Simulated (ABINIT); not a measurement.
## KF (Pm-3m): G0W0 in ABINIT against the k mesh

Wanted: the cheapest k mesh that holds the gap of KF (Pm-3m).

Main program and level: ABINIT 10.8.3; LDA and many-body steps on it, plane waves.

## Step 1: The structure

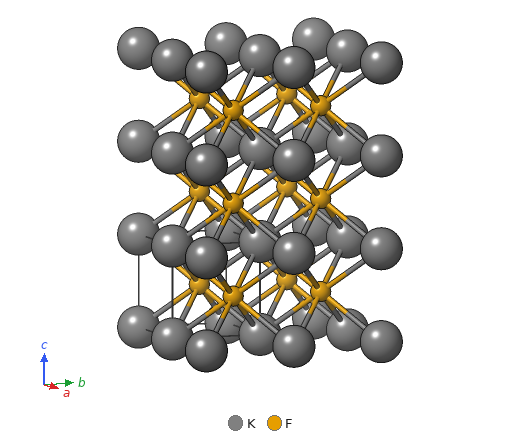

The cell as given, slightly off an axis (potassium grey, fluorine orange). 2×2×3 cells are drawn. Some periodic images of atoms are drawn too.

The cell and positions are those that the Materials Project relaxed with its own functionals (PBE, PBE+U or r2SCAN), kept fixed. This is not the form that KF usually takes at ambient conditions.

## Step 2: Empty states on the mesh, 4×4×4 mesh, 94 bands

This step: ABINIT 10.8.3; DFT, LDA, plane waves, norm-conserving pseudopotentials.

The sums over transitions need many empty states on a uniform mesh; this step solves for them.

The input, run.abi:

```
acell 3*1.0 Angstrom
rprim 
  3.258955000000 0.000000000000 0.000000000000
  0.000000000000 3.258955000000 0.000000000000
  0.000000000000 0.000000000000 3.258955000000
ntypat 2
znucl 19 9
natom 2
typat 1 2
xred 
  0.000000000000 0.000000000000 0.000000000000
  0.500000000000 0.500000000000 0.500000000000
pp_dirpath "pseudos"
pseudos "K.upf, F.upf"
ecut 36
ngkpt 4 4 4
nshiftk 1
shiftk 0 0 0
kptopt 1
chksymbreak 0
irdden 1
istwfk *1
nband 94
prtvol 0
optdriver 6
gwr_task "HDIAGO"
paral_kgb 0
occopt 1
indata_prefix "in"
outdata_prefix "out"
tmpdata_prefix "tmp"
```

The run is started by

```console
$ OMP_NUM_THREADS=1 mpirun -n 4 abinit run.abi > log
```

Numbers of over 12 decimals in the logs are rounded to 6 here.

The log of the run:

```text
.Version 10.8.3 of ABINIT. v10.8.2 released Aug 2026.

 Symmetries : space group Pm -3 m (#221); Bravais cP (primitive cubic)
[... echo of the input left out ...]
== DATASET  1 ==================================================================
-   mpi_nproc: 4, omp_nthreads: 1 (-1 if OMP is not activated)

--- !DatasetInfo
iteration_state: {dtset: 1, }
dimensions: {natom: 2, nkpt: 10, mband: 94, nsppol: 1, nspinor: 1, nspden: 1, mpw: 2469, }
cutoff_energies: {ecut:  36.0, pawecutdg:  -1.0, }
[...]
Indirect band gap semiconductor
 Fundamental gap:     5.937 (eV)
   VBM:     0.768 (eV) at k: [ 5.0000E-01,  5.0000E-01,  0.0000E+00]
   CBM:     6.705 (eV) at k: [ 0.0000E+00,  0.0000E+00,  0.0000E+00]
 Direct gap:         5.987 (eV) at k: [ 0.0000E+00,  0.0000E+00,  0.0000E+00]

== END DATASET(S) ==============================================================
================================================================================

 -outvars: echo values of variables after computation  --------
           etotal      0.0000000000E+00
            nband          94
             nkpt          10
          spgroup         221
 [... the other variables as echoed above ...]

 Calculation completed.
```

It took 27 s on 4 MPI ranks of Arm Neoverse V2, shared host; peak memory 1.5 GiB; 1.8 min of CPU time.

This step gave:

```
gap                                                           : 5.937 eV
k of the valence top                                          : 0.5, 0.5, 0
k of the conduction bottom                                    : 0, 0, 0
least direct gap                                              : 5.987 eV
k points computed                                             : 10
lowest point of the top converged band, above the valence top : 89.5239 eV
```

On this mesh the gap is 5.937 eV.

The density comes from a self-consistent run that is not shown.

## Step 3: Empty states on the mesh, 2×2×2 mesh, 31 bands

run.abi: that of step 2 with these lines changed.

```diff
@@ -15,3 +15,3 @@
 ecut 36
-ngkpt 4 4 4
+ngkpt 2 2 2
 nshiftk 1
@@ -20,10 +20,10 @@
 chksymbreak 0
+iscf -2
 irdden 1
 istwfk *1
-nband 94
+nband 31
+nbdbuf 4
+tolwfr 1e-09
+nstep 60
 prtvol 0
-optdriver 6
-gwr_task "HDIAGO"
-paral_kgb 0
-occopt 1
 indata_prefix "in"
```

The log of the run:

```text
.Version 10.8.3 of ABINIT. v10.8.2 released Aug 2026.

 Symmetries : space group Pm -3 m (#221); Bravais cP (primitive cubic)
[... echo of the input left out ...]
== DATASET  1 ==================================================================
-   mpi_nproc: 4, omp_nthreads: 1 (-1 if OMP is not activated)

--- !DatasetInfo
iteration_state: {dtset: 1, }
dimensions: {natom: 2, nkpt: 4, mband: 31, nsppol: 1, nspinor: 1, nspden: 1, mpw: 2469, }
cutoff_energies: {ecut:  36.0, pawecutdg:  -1.0, }
[...]
0.24640    0.32642    0.32642    0.53178    0.53178    0.53178    0.77859    0.77859
   0.77859    0.80516    0.80516    0.97186    0.97186    0.97186    1.16148    1.16254
   1.16254    1.16254    1.22717    1.22717    1.37807    1.47519    1.47519
 prteigrs : prtvol=0 or 1, do not print more k-points.

== END DATASET(S) ==============================================================
================================================================================

 -outvars: echo values of variables after computation  --------
            nband          31
             nkpt           4
          spgroup         221
 [... the other variables as echoed above ...]

 Calculation completed.
```

Wall time 2.6 s (4 MPI ranks); peak memory 0.07 GiB; 10 s of CPU time.

Numbers from this step:

```
gap                                                           : 5.937 eV
k of the valence top                                          : 0.5, 0.5, 0
k of the conduction bottom                                    : 0, 0, 0
least direct gap                                              : 5.988 eV
k points computed                                             : 4
lowest point of the top converged band, above the valence top : 32.63 eV
```

On this mesh the gap is 5.937 eV.

## Step 4: Empty states on the mesh, 6×6×6 mesh, 31 bands

run.abi: that of step 3 with these lines changed.

```diff
@@ -15,3 +15,3 @@
 ecut 36
-ngkpt 2 2 2
+ngkpt 6 6 6
 nshiftk 1
```

The log of the run:

```text
.Version 10.8.3 of ABINIT. v10.8.2 released Aug 2026.

 Symmetries : space group Pm -3 m (#221); Bravais cP (primitive cubic)
[... echo of the input left out ...]
== DATASET  1 ==================================================================
-   mpi_nproc: 4, omp_nthreads: 1 (-1 if OMP is not activated)

--- !DatasetInfo
iteration_state: {dtset: 1, }
dimensions: {natom: 2, nkpt: 20, mband: 31, nsppol: 1, nspinor: 1, nspden: 1, mpw: 2469, }
cutoff_energies: {ecut:  36.0, pawecutdg:  -1.0, }
[...]
0.24640    0.32642    0.32642    0.53178    0.53178    0.53178    0.77859    0.77859
   0.77859    0.80516    0.80516    0.97186    0.97186    0.97186    1.16148    1.16254
   1.16254    1.16254    1.22717    1.22717    1.37807    1.47519    1.47519
 prteigrs : prtvol=0 or 1, do not print more k-points.

== END DATASET(S) ==============================================================
================================================================================

 -outvars: echo values of variables after computation  --------
            nband          31
             nkpt          20
          spgroup         221
 [... the other variables as echoed above ...]

 Calculation completed.
```

The job ended after 5.5 s (4 MPI ranks; peak memory 0.27 GiB; 22 s of CPU time).

This step gave:

```yaml
gap: 5.937 eV
k_of_the_valence_top: 0.5, 0.5, 0
k_of_the_conduction_bottom: 0, 0, 0
least_direct_gap: 5.988 eV
k_points_computed: 20
lowest_point_of_the_top_converged_band_above_the_valence_top: 31.91 eV
```

On this mesh the gap is 5.937 eV.

## Step 5: Screening, 2×2×2 mesh, 27 bands, screening to 106.1 eV

The RPA dielectric matrix is built and inverted for each q.

This step: RPA screening on LDA, plane waves, norm-conserving pseudopotentials.

run.abi: that of step 4 with these lines changed.

```diff
@@ -15,3 +15,3 @@
 ecut 36
-ngkpt 6 6 6
+ngkpt 2 2 2
 nshiftk 1
@@ -20,10 +20,11 @@
 chksymbreak 0
-iscf -2
-irdden 1
 istwfk *1
-nband 31
-nbdbuf 4
-tolwfr 1e-09
-nstep 60
-prtvol 0
+occopt 1
+irdwfk 1
+optdriver 3
+nband 27
+ecuteps 3.9
+inclvkb 2
+awtr 1
+symchi 1
 indata_prefix "in"
```

The log of the run:

```text
.Version 10.8.3 of ABINIT. v10.8.2 released Aug 2026.

 Symmetries : space group Pm -3 m (#221); Bravais cP (primitive cubic)
[... echo of the input left out ...]
== DATASET  1 ==================================================================
-   mpi_nproc: 4, omp_nthreads: 1 (-1 if OMP is not activated)

--- !DatasetInfo
iteration_state: {dtset: 1, }
dimensions: {natom: 2, nkpt: 4, mband: 27, nsppol: 1, nspinor: 1, nspden: 1, mpw: 2469, }
cutoff_energies: {ecut:  36.0, pawecutdg:  -1.0, }
electrons: {nelect:   1.60000000E+01, charge:   0.00000000E+00, occopt:   1.00000000E+00, tsmear:   1.00000000E-02, }

 SCREENING: Calculation of the susceptibility and dielectric matrices

 Based on a program developped by R.W. Godby, V. Olevano, G. Onida, and L. Reining.
 Incorporated in ABINIT by V. Olevano, G.-M. Rignanese, and M. Torrent.
.Using double precision arithmetic ; gwpc =  8

[... cell and pseudopotentials left out ...]
--------------------------------------------------------------------------------

 ==== K-mesh for the wavefunctions ====
 Number of points in the irreducible wedge :     4
[... list of points left out ...]
 Together with 48 symmetry operations and time-reversal symmetry
 yields     8 points in the full Brillouin Zone.

 ==== Q-mesh for the screening function ====
 Number of points in the irreducible wedge :     4
[... list of points left out ...]
 Together with 48 symmetry operations and time-reversal symmetry
 yields     8 points in the full Brillouin Zone.

 setmesh: FFT mesh size selected  =    24x   24x   24
          total number of points  =        13824

 vcoul_init : cutoff-mode = AUXILIARY_FUNCTION
 q-points for optical limit:   1
     1)      0.000010    0.000020    0.000030

- screening: taking advantage of time-reversal symmetry
- Maximum band index for partially occupied states nbvw = 8
- Remaining bands to be divided among processors   nbcw = 19
- Number of bands treated by each node ~4

 Number of electrons calculated from density =   16.0000; Expected =   16.0000
 average of density, n =  0.068500
 r_s =    1.5161
 omega_plasma =   25.2464 [eV]

 calculating chi0 at frequencies [eV] :
  1    0.000000E+00    0.000000E+00
  2    0.000000E+00    2.524642E+01

--------------------------------------------------------------------------------
  q-point number  1        q = ( 0.000000, 0.000000, 0.000000) [r.l.u.]
--------------------------------------------------------------------------------
[... chi0 elements left out ...]
 For q-point:  0.000010 0.000020 0.000030
  dielectric constant =   2.2800
  dielectric constant without local fields =   2.4780

  Average fulfillment of the sum rule on Im[epsilon] for q-point    1 :     31.30  [%]
[... wings left out ...]
  q-point number  2        q = ( 0.500000, 0.000000, 0.000000) [r.l.u.]
--------------------------------------------------------------------------------
[... chi0 elements left out ...]
  Average fulfillment of the sum rule on Im[epsilon] for q-point    2 :     44.87  [%]

 [... 2 further q-points ...]
```

It took 2.1 s on 4 MPI ranks; peak memory 0.09 GiB; 7.9 s of CPU time.

This step gave:

```yaml
eps_infinity_with_local_fields_on_this_mesh_along_the_program_s_q_direction: 2.28
the_same_without_local_fields: 2.478
plasma_frequency: 25.25 eV
plane_waves_in_the_screening_matrix: 81
```

Local fields lower ε∞ by 8 %. On a Γ-centred mesh this coarse the value itself is usually too large, while a short band sum pulls it down.

## Step 6: 2×2×2

This step: G0W0 on LDA, plane waves, norm-conserving pseudopotentials.

run.abi: that of step 5 with these lines changed.

```diff
@@ -23,8 +23,17 @@
 irdwfk 1
-optdriver 3
+optdriver 4
 nband 27
+gwcalctyp 0
+ecutsigx 36
+symsigma 1
+nkptgw 2
+kptgw 
+  0.5000000000 0.5000000000 0.0000000000
+  0.0000000000 0.0000000000 0.0000000000
+bdgw 
+  6 10
+  6 11
 ecuteps 3.9
-inclvkb 2
-awtr 1
-symchi 1
+irdscr 1
+ppmodel 1
 indata_prefix "in"
```

The log of the run:

```text
.Version 10.8.3 of ABINIT. v10.8.2 released Aug 2026.

 Symmetries : space group Pm -3 m (#221); Bravais cP (primitive cubic)
[... echo of the input left out ...]
== DATASET  1 ==================================================================
-   mpi_nproc: 4, omp_nthreads: 1 (-1 if OMP is not activated)

--- !DatasetInfo
iteration_state: {dtset: 1, }
dimensions: {natom: 2, nkpt: 4, mband: 27, nsppol: 1, nspinor: 1, nspden: 1, mpw: 2469, }
cutoff_energies: {ecut:  36.0, pawecutdg:  -1.0, }
electrons: {nelect:   1.60000000E+01, charge:   0.00000000E+00, occopt:   1.00000000E+00, tsmear:   1.00000000E-02, }

 SIGMA: Calculation of the GW corrections

 Based on a program developped by R.W. Godby, V. Olevano, G. Onida, and L. Reining.
 Incorporated in ABINIT by V. Olevano, G.-M. Rignanese, and M. Torrent.
.Using double precision arithmetic ; gwpc =  8

[... cell and pseudopotentials left out ...]
--------------------------------------------------------------------------------

 ==== K-mesh for the wavefunctions ====
 Number of points in the irreducible wedge :     4
[... list of points left out ...]
 Together with 48 symmetry operations and time-reversal symmetry
 yields     8 points in the full Brillouin Zone.

 ==== Q-mesh for screening function ====
 Number of points in the irreducible wedge :     4
[... list of points left out ...]
 Together with 48 symmetry operations and time-reversal symmetry
 yields     8 points in the full Brillouin Zone.

 vcoul_init : cutoff-mode = AUXILIARY_FUNCTION
 q-points for optical limit:   1
     1)      0.000010    0.000020    0.000030
 setmesh: FFT mesh size selected  =    36x   36x   36
          total number of points  =        46656

 Number of electrons calculated from density =   16.0000; Expected =   16.0000
 average of density, n =  0.068500
 r_s =    1.5161
 omega_plasma =   25.2464 [eV]

 === KS Band Gaps ===
  >>>> For spin  1
   Minimum direct gap =   5.9874 [eV], located at k-point      :   0.0000  0.0000  0.0000
   Fundamental gap    =   5.9367 [eV], Top of valence bands at :   0.5000  0.5000  0.0000
                                       Bottom of conduction at :   0.0000  0.0000  0.0000
 SIGMA fundamental parameters:
 PLASMON POLE MODEL  1
 number of plane-waves for SigmaX                 2469
 number of plane-waves for SigmaC and W             81
 number of plane-waves for wavefunctions          2469
 number of bands                                    27
 number of independent spin polarizations            1
 number of spinorial components                      1
 number of k-points in IBZ                           4
 number of q-points in IBZ                           4
 number of symmetry operations                      48
 number of k-points in BZ                            8
 number of q-points in BZ                            8
 number of frequencies for dSigma/dE                 9
 frequency step for dSigma/dE [eV]                0.25
 number of omega for Sigma on real axis              0
 max omega for Sigma on real axis  [eV]           0.00
 zcut for avoiding poles [eV]                     0.10

 EPSILON^-1 parameters (SCR file):
 dimension of the eps^-1 matrix on file             81
 dimension of the eps^-1 matrix used                81
 number of plane-waves for wavefunctions          2469
 number of bands                                    27
 number of q-points in IBZ                           4
 number of frequencies                               2
 number of real frequencies                          1
 number of imag frequencies                          1

 matrix elements of self-energy operator (all in [eV])

 Perturbative Calculation

--- !SelfEnergy_ee
iteration_state: {dtset: 1, }
kpoint     : [   0.500,    0.500,    0.000, ]
spin       : 1
KS_gap     :    8.292
QP_gap     :   13.000
Delta_QP_KS:    4.708
data: !SigmaeeData |
     Band     E0 <VxcDFT>   SigX SigC(E0)      Z dSigC/dE  Sig(E)    E-E0       E
        6   0.146 -20.685 -27.965   5.015   0.807  -0.239 -22.512  -1.828  -1.682
        7   0.146 -20.685 -27.965   5.015   0.807  -0.239 -22.512  -1.828  -1.682
        8   0.768 -21.892 -29.390   5.305   0.803  -0.245 -23.654  -1.762  -0.994
        9   9.060 -11.151  -5.187  -2.634   0.885  -0.130  -8.205   2.946  12.006
       10   9.526 -10.642  -4.495  -2.793   0.884  -0.131  -7.676   2.965  12.492

--- !SelfEnergy_ee
iteration_state: {dtset: 1, }
kpoint     : [   0.000,    0.000,    0.000, ]
spin       : 1
KS_gap     :    5.987
QP_gap     :    9.911
Delta_QP_KS:    3.924
data: !SigmaeeData |
     Band     E0 <VxcDFT>   SigX SigC(E0)      Z dSigC/dE  Sig(E)    E-E0       E
        6   0.717 -21.766 -29.202   5.247   0.804  -0.243 -23.526  -1.761  -1.043
        7   0.717 -21.766 -29.202   5.247   0.804  -0.243 -23.526  -1.761  -1.043
        8   0.717 -21.766 -29.202   5.247   0.804  -0.243 -23.526  -1.761  -1.043
        9   6.705 -10.020  -4.730  -2.846   0.885  -0.130  -7.856   2.163   8.868
       10   8.882 -10.738  -4.599  -2.674   0.885  -0.130  -7.672   3.066  11.949
       11   8.882 -10.738  -4.599  -2.674   0.885  -0.130  -7.672   3.066  11.949

== END DATASET(S) ==============================================================
================================================================================

 -outvars: echo values of variables after computation  --------
           etotal      0.0000000000E+00
            nband          27
             nkpt           4
          spgroup         221
 [... the other variables as echoed above ...]

 Calculation completed.
```

Run time: 2.1 s. Hardware: 4 MPI ranks; peak memory 0.11 GiB.

This step gave:

- G0W0 gap on the points computed: 9.862 eV
- starting gap on the mesh: 5.937 eV
- k of the valence top: 0.5, 0.5, 0
- k of the conduction bottom: 0, 0, 0
- Z at the valence top: 0.803
- Z at the conduction bottom: 0.885
- least direct G0W0 gap on the computed points: 9.911 eV

## Step 7: Screening, 4×4×4 mesh, 27 bands, screening to 106.1 eV

This step: RPA screening on LDA, plane waves, norm-conserving pseudopotentials.

run.abi: that of step 6 with these lines changed.

```diff
@@ -15,3 +15,3 @@
 ecut 36
-ngkpt 2 2 2
+ngkpt 4 4 4
 nshiftk 1
@@ -23,17 +23,8 @@
 irdwfk 1
-optdriver 4
+optdriver 3
 nband 27
-gwcalctyp 0
-ecutsigx 36
-symsigma 1
-nkptgw 2
-kptgw 
-  0.5000000000 0.5000000000 0.0000000000
-  0.0000000000 0.0000000000 0.0000000000
-bdgw 
-  6 10
-  6 11
 ecuteps 3.9
-irdscr 1
-ppmodel 1
+inclvkb 2
+awtr 1
+symchi 1
 indata_prefix "in"
```

The log of the run:

```text
.Version 10.8.3 of ABINIT. v10.8.2 released Aug 2026.

 Symmetries : space group Pm -3 m (#221); Bravais cP (primitive cubic)
[... echo of the input left out ...]
== DATASET  1 ==================================================================
-   mpi_nproc: 4, omp_nthreads: 1 (-1 if OMP is not activated)

--- !DatasetInfo
iteration_state: {dtset: 1, }
dimensions: {natom: 2, nkpt: 10, mband: 27, nsppol: 1, nspinor: 1, nspden: 1, mpw: 2469, }
cutoff_energies: {ecut:  36.0, pawecutdg:  -1.0, }
electrons: {nelect:   1.60000000E+01, charge:   0.00000000E+00, occopt:   1.00000000E+00, tsmear:   1.00000000E-02, }

 SCREENING: Calculation of the susceptibility and dielectric matrices

 Based on a program developped by R.W. Godby, V. Olevano, G. Onida, and L. Reining.
 Incorporated in ABINIT by V. Olevano, G.-M. Rignanese, and M. Torrent.
.Using double precision arithmetic ; gwpc =  8

[... cell and pseudopotentials left out ...]
--------------------------------------------------------------------------------

 ==== K-mesh for the wavefunctions ====
 Number of points in the irreducible wedge :    10
[... list of points left out ...]
 Together with 48 symmetry operations and time-reversal symmetry
 yields    64 points in the full Brillouin Zone.

 ==== Q-mesh for the screening function ====
 Number of points in the irreducible wedge :    10
[... list of points left out ...]
 Together with 48 symmetry operations and time-reversal symmetry
 yields    64 points in the full Brillouin Zone.

 setmesh: FFT mesh size selected  =    24x   24x   24
          total number of points  =        13824

 vcoul_init : cutoff-mode = AUXILIARY_FUNCTION
 q-points for optical limit:   1
     1)      0.000010    0.000020    0.000030

- screening: taking advantage of time-reversal symmetry
- Maximum band index for partially occupied states nbvw = 8
- Remaining bands to be divided among processors   nbcw = 19
- Number of bands treated by each node ~4

 Number of electrons calculated from density =   16.0000; Expected =   16.0000
 average of density, n =  0.068500
 r_s =    1.5161
 omega_plasma =   25.2464 [eV]

 calculating chi0 at frequencies [eV] :
  1    0.000000E+00    0.000000E+00
  2    0.000000E+00    2.524642E+01

--------------------------------------------------------------------------------
  q-point number  1        q = ( 0.000000, 0.000000, 0.000000) [r.l.u.]
--------------------------------------------------------------------------------
[... chi0 elements left out ...]
 For q-point:  0.000010 0.000020 0.000030
  dielectric constant =   2.0838
  dielectric constant without local fields =   2.2758

  Average fulfillment of the sum rule on Im[epsilon] for q-point    1 :     31.08  [%]
[... wings left out ...]
  q-point number  2        q = ( 0.250000, 0.000000, 0.000000) [r.l.u.]
--------------------------------------------------------------------------------
[... chi0 elements left out ...]
  Average fulfillment of the sum rule on Im[epsilon] for q-point    2 :     51.37  [%]

 [... 8 further q-points ...]
```

The job ended after 4 s (4 MPI ranks; peak memory 0.43 GiB; 16 s of CPU time).

This step gave:

| Item | Value |
| --- | --- |
| ε∞ with local fields, on this mesh, along the program's q direction | 2.084 |
| the same without local fields | 2.276 |
| plasma frequency | 25.25 eV |
| plane waves in the screening matrix | 81 |

(Part 1 of 2 ends here.)

[Paths, hosts, dates, memory and timing lines, banners, echoed tables and standing remarks are left out of the program output.]

[Logs are printed without paths, hosts, clocks, repeated set-up lines and the standing remarks that a program may print on its own settings, such as how far it seeks lower states.]

[Runs of the session that timed out or met a known fault of the program may be left out.]

[Hosts, paths, dates, database ids (printed as entryN), source tags and the programs' standing remarks are cut or masked in the printed files.]

[G0W0 gaps are taken among the corrected bands and points alone; a level outside them can change the order at an edge.]

[Where the unnamed code stands beside ABINIT at settings called matched, ABINIT's density can come from a denser mesh and the files from another edition; pairs whose starting gaps differed by over 0.03 eV were left out, so agreement reads better than it is.]
